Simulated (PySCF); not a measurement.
# C2 (SMILES [C]#[C]): levels of theory compared

We compute a comparison of 6 runs (UPBE0/STO-3G, r2SCAN/STO-3G, wB97X-V/STO-3G, UMP2/STO-3G, CCSD(T)/STO-3G, FCI/STO-3G) of C2. Input form: a Python script.

The results are computed with PySCF 2.14.0.

22 further runs of the same task are left out: 11 that didn't finish, 11 set aside as unsound or not needed.

**What is known from experiment.**

Q: What is the electron affinity?
A: Photoelectron imaging of mass-selected C$_2^-$ at 355 nm gives an adiabatic value of $3.2727 \pm 0.0004$ eV, from a fitted band origin [1]. Zero-point energy raises it by roughly 0.005 eV over the difference between the potential minima, well beyond the error bar.

Q: How far above the ground state is the first excited state?
A: The $a\,^3\Pi_u$ term energy $T_e$ is $718.318 \pm 0.001$ cm$^{-1}$, quoted from flame-emission work and used to calibrate the electron affinity [1].

Q: What is the vibrational frequency?
A: The harmonic constant $\omega_e$ of the ground state, quoted from earlier work, is $1854.5 \pm 0.8$ cm$^{-1}$ [1].

Q: How strong is the bond?
A: A measured dissociation energy of 602 kJ/mol is quoted [1]. Counted from the lowest vibrational level, a dissociation energy is about 11 kJ/mol smaller than the well depth.

Q: Where does C$_2$ absorb in the ultraviolet?
A: In neon ice at 6.5 K, the 0–0 transition from the ground state to the $D\,^1\Sigma_u^+$ state (Mulliken system) appears at 232.2 nm [3]. In solid argon, a band assigned to C$_2$ from earlier literature lies at 238.5 nm [2]. The different hosts probably account for the gap.

Sources

[1] "The dicarbon bonding puzzle viewed with photoelectron imaging" (2019, doi:10.1038/s41467-019-13039-y)
[2] "Laboratory experiments on the low temperature formation of carbonaceous grains in the ISM" (2017, arXiv:1710.08445)
[3] "Separate silicate and carbonaceous solids formed from mixed atomic and molecular species diffusing in neon ice" (2020, arXiv:2002.10728)

This is context; the session makes no direct comparison.

## Step 1: The molecule

C2: 2 atoms, total charge 0, spin state singlet. As SMILES, `[C]#[C]`. The C1–C2 distance was set to 1.869 Å, away from the relaxed value.

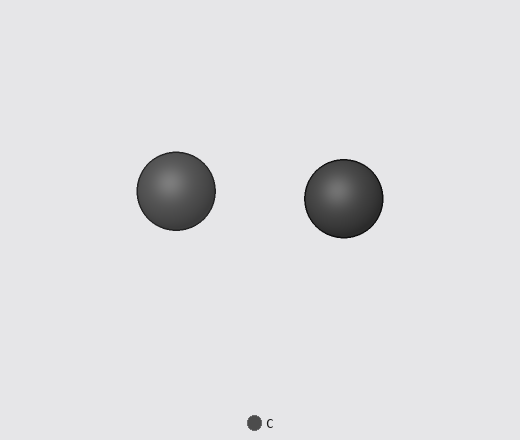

The structure, seen from a chosen angle (carbon dark grey).

## Step 2: A single-point energy at UPBE0/STO-3G (run 1)

run.py reads:

```python
from pyscf import gto, dft

molecule = gto.M(
    atom='C 0.000000 -0.000000 -0.665740; C -0.000000 0.000000 1.203460',
    basis='sto-3g',
    spin=0,
    verbose=3,
    max_memory=1860,
)

mf = dft.UKS(molecule)
mf.xc = 'pbe0'
mf.grids.level = 5
mf.conv_tol = 1e-10
mf.kernel()
if not mf.converged:
    mf = mf.newton().run(mf.mo_coeff, mf.mo_occ)
for _ in range(3):
    mo, _, stable, _ = mf.stability(return_status=True)
    if stable:
        break
    mf.kernel(mf.make_rdm1(mo, mf.mo_occ))

energy = mf.e_tot
print('E = %.10f Eh' % energy)
```

The run is started by

```
$ OMP_NUM_THREADS=1 python run.py
```

The log of the run:

```text
converged SCF energy = -74.7190537152149  <S^2> = 1  2S+1 = 2.236068
<class 'pyscf.dft.uks.UKS'> wavefunction is stable in the internal stability analysis
E = -74.7190537152 Eh
```

It took 2.4 s on 1 thread of Arm Neoverse V1, shared host; peak memory 0.27 GiB.

## Step 3: A single-point energy at r2SCAN/STO-3G (run 2)

run.py reads:

```python
from pyscf import gto, dft

mol = gto.M(
    atom=[
    ('C', (0.000000, -0.000000, -0.665740)),
    ('C', (-0.000000, 0.000000, 1.203460)),
],
    max_memory=1860,
    spin=0,
    basis='sto-3g',
    charge=0,
    verbose=3,
)

mf = dft.RKS(mol)
mf.xc = 'r2scan'
mf.grids.level = 5
mf.conv_tol = 1e-10
mf.kernel()
if not mf.converged:
    mf = mf.newton().run(mf.mo_coeff, mf.mo_occ)

energy = mf.e_tot
print('E = %.10f Eh' % energy)
```

The run is started by

```
$ OMP_NUM_THREADS=1 python run.py
```

The log of the run:

```text
converged SCF energy = -74.7423154347619
E = -74.7423154348 Eh
```

It took 1.5 s on 1 thread of Arm Neoverse V1, shared host; peak memory 0.15 GiB.

Runs 3 to 5 aren't shown in full; the table further down has their settings and results.

## Step 4: The energy at FCI/STO-3G (run 6)

start.xyz reads:

```xyz
2

C      0.000000     0.000000    -0.665740
C      0.000000     0.000000     1.203460
```

run.py reads:

```python
from pyscf import gto, mcscf
from pyscf import fci

mol = gto.M(
    atom='start.xyz',
    verbose=4,
    spin=0,
    max_memory=1860,
    basis='sto-3g',
    charge=0,
)

hf = mol.RHF()
hf.conv_tol = 1e-10
hf.kernel()
if not hf.converged:
    hf = hf.newton().run(hf.mo_coeff, hf.mo_occ)

cas = mcscf.CASCI(hf, hf.mo_coeff.shape[-1] - 2, (mol.nelec[0] - 2, mol.nelec[1] - 2))  # full CI above the frozen core
cas.fcisolver = fci.direct_spin0.FCI(mol)  # even spin states alone
cas.kernel()
print('<S^2> = %.4f' % cas.fcisolver.spin_square(cas.ci, cas.ncas, cas.nelecas)[0])
e_final = cas.e_tot
print('E = %.10f Eh' % e_final)
```

The run is started by

```
$ OMP_NUM_THREADS=1 python run.py
```

The log of the run:

```text
PySCF version 2.14.0

[INPUT] num. atoms = 2
[INPUT] num. electrons = 12
[INPUT] charge = 0
[INPUT] spin (= nelec alpha-beta = 2S) = 0
[INPUT] symmetry False subgroup None
[INPUT] Mole.unit = angstrom
[INPUT] Symbol           X                Y                Z      unit          X                Y                Z       unit  Magmom
[INPUT]  1 C      0.000000000000   0.000000000000  -0.665740000000 AA    0.000000000000   0.000000000000  -1.258066270168 Bohr   0.0
[INPUT]  2 C      0.000000000000   0.000000000000   1.203460000000 AA    0.000000000000   0.000000000000   2.274209801869 Bohr   0.0

nuclear repulsion = 10.1917288642842
number of shells = 6
number of NR pGTOs = 30
number of NR cGTOs = 10
basis = sto-3g
ecp = {}

******** <class 'pyscf.scf.hf.RHF'> ********
method = RHF
initial guess = minao
damping factor = 0
level_shift factor = 0
DIIS = <class 'pyscf.scf.diis.CDIIS'>
diis_start_cycle = 1
diis_space = 8
diis_damp = 0
SCF conv_tol = 1e-10
SCF conv_tol_grad = None
SCF max_cycles = 50
direct_scf = True
direct_scf_tol = 1e-13
Set gradient conv threshold to 1e-05
Initial guess from minao.
init E= -73.7457615012584

WARN: HOMO -0.000917330762022661 == LUMO -0.000917330762022606

cycle= 1 E= -74.2934003340149  delta_E= -0.548  |g|= 0.0587  |ddm|= 2.13
  HOMO = -0.187154376962547  LUMO = 0.184791915419526  gap/eV = 10.12117
cycle= 2 E= -74.2953762973852  delta_E= -0.00198  |g|= 0.016  |ddm|= 0.12
  HOMO = -0.191295179186112  LUMO = 0.180651113195961  gap/eV = 10.12117
cycle= 3 E= -74.2955477750777  delta_E= -0.000171  |g|= 0.000347  |ddm|= 0.0462
  HOMO = -0.191327738317448  LUMO = 0.180618554064625  gap/eV = 10.12117
cycle= 4 E= -74.295547858508  delta_E= -8.34e-08  |g|= 4.33e-06  |ddm|= 0.00105
  HOMO = -0.191330239150898  LUMO = 0.180616053231176  gap/eV = 10.12117
cycle= 5 E= -74.295547858521  delta_E= -1.3e-11  |g|= 2.23e-10  |ddm|= 1.3e-05
  HOMO = -0.191330239288193  LUMO = 0.180616053093881  gap/eV = 10.12117
Extra cycle  E= -74.295547858521  delta_E= -1.42e-14  |g|= 6.34e-11  |ddm|= 4.78e-10
converged SCF energy = -74.295547858521

******** <class 'pyscf.mcscf.casci.CASCI'> ********
CAS (4e+4e, 8o), ncore = 2, nvir = 0
natorb = False
canonicalization = True
sorting_mo_energy = False
******** <class 'pyscf.fci.direct_spin0.FCISolver'> ********
max. cycles = 100
conv_tol = 1e-10
davidson only = False
linear dependence = 1e-14
level shift = 0.001
max iter space = 12
nroots = 1
pspace_size = 400
spin = None
Density matrix diagonal elements [1.95786901 1.94087914 1.89628575 0.8448116  0.8448116  0.20505787
 0.20505787 0.10522716]
CASCI converged
CASCI E = -74.5171217449180  E(CI) = -15.0742041119606  S^2 = 0.0000000
<S^2> = 0.0000
E = -74.5171217449 Eh
```

It took 0.8 s on 1 thread of Arm Neoverse V1, shared host; peak memory 0.12 GiB.

## Step 5: All runs side by side

```
run           level  follow instability  nlc grid  energy (Eh)  dipole moment (D) of the reference  HOMO energy (eV)  LUMO energy (eV)  wall time
  1    UPBE0/STO-3G                 yes         –   -74.719054                                0.00             -4.12             -0.24      2.4 s
  2   r2SCAN/STO-3G                   –         –   -74.742315                                0.00             -2.51             -2.41      1.5 s
  3  wB97X-V/STO-3G                   –         1   -74.753522                                0.00             -5.55              1.64      3.3 s
  4     UMP2/STO-3G                 yes         –   -74.459769                                0.00             -8.18              5.65     0.87 s
  5  CCSD(T)/STO-3G                   –         –   -74.511114                                0.00             -5.21              4.91     0.91 s
  6      FCI/STO-3G                   –         –   -74.517122                                0.00             -5.21              4.91      0.8 s
```

## Step 6: Results

| quantity | value |
| --- | --- |
| run 6: total energy | -74.51712 Eh |
| run 6: dipole moment (Hartree–Fock density) | 0.00 D |
| run 6: HOMO energy (Hartree–Fock orbitals) | -5.21 eV |
| run 6: LUMO energy (Hartree–Fock orbitals) | 4.91 eV |
| run 6: HOMO–LUMO gap (Hartree–Fock orbitals) | 10.12 eV |
| run 6: correlation energy (2 core orbitals frozen) | -221.6 mEh |

Against full CI in this basis: UMP2 +57.4 mEh; CCSD(T) +6.0 mEh. Over runs 1, 2, 3 the HOMO–LUMO gap runs from 0.10 eV (r2SCAN/STO-3G) to 7.19 eV (wB97X-V/STO-3G). Totals of different functionals can't be ranked against each other. In runs 1, 2, 3, 4, 5, 6 the basis is minimal, so the values are rough. Spin contamination of the reference: run 4 ⟨S²⟩ = 1.92, run 1 ⟨S²⟩ = 1.00. Where it is this large, the reference is a mixture of spin states, and values that rest on it are in doubt. All runs together took 9.8 s, the longest 3.3 s.
